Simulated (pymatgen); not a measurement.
# V₃Ga in two crystal structures

V₃Ga is shown here in two structures: orthorhombic Cmmm with a = 3.154 Å, b = 4.187 Å and c = 8.418 Å, and cubic Pm3̄n with a = 4.764 Å; both cells were computed by DFT. Both are simulations from the crystal structure: Cu Kα radiation (1.5418 Å), from 5° to 80°, kinematic theory, the atoms at rest. Lines under 1 % of the strongest are left out.

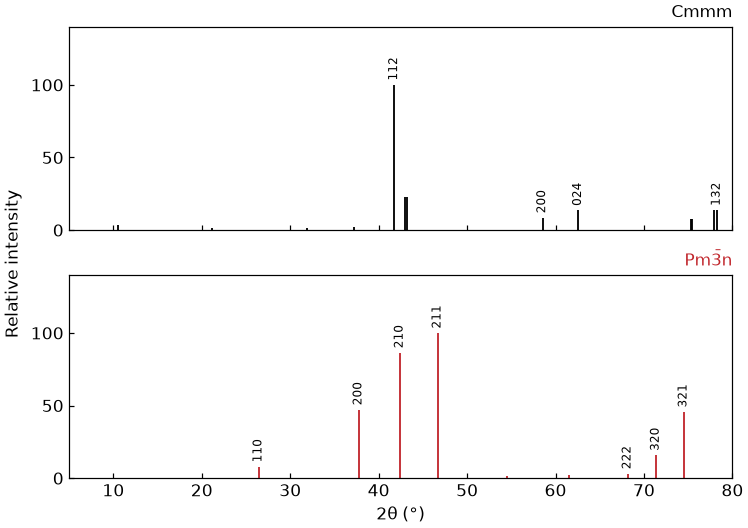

A line at 41.79° (100 %) points to Cmmm: Pm3̄n has none within 0.6° of it. A line at 46.70° (100 %) points to Pm3̄n: Cmmm has none within 0.6° of it. The Cmmm form takes 13.9 Å³ an atom, the Pm3̄n form 13.5 Å³. The simulation doesn't tell which of the two is stable.

What the underlying runs cost (pymatgen, X-ray powder pattern, V3Ga): 2 runs, 1.6 s each, on 1 thread of Arm Neoverse V1, shared host.
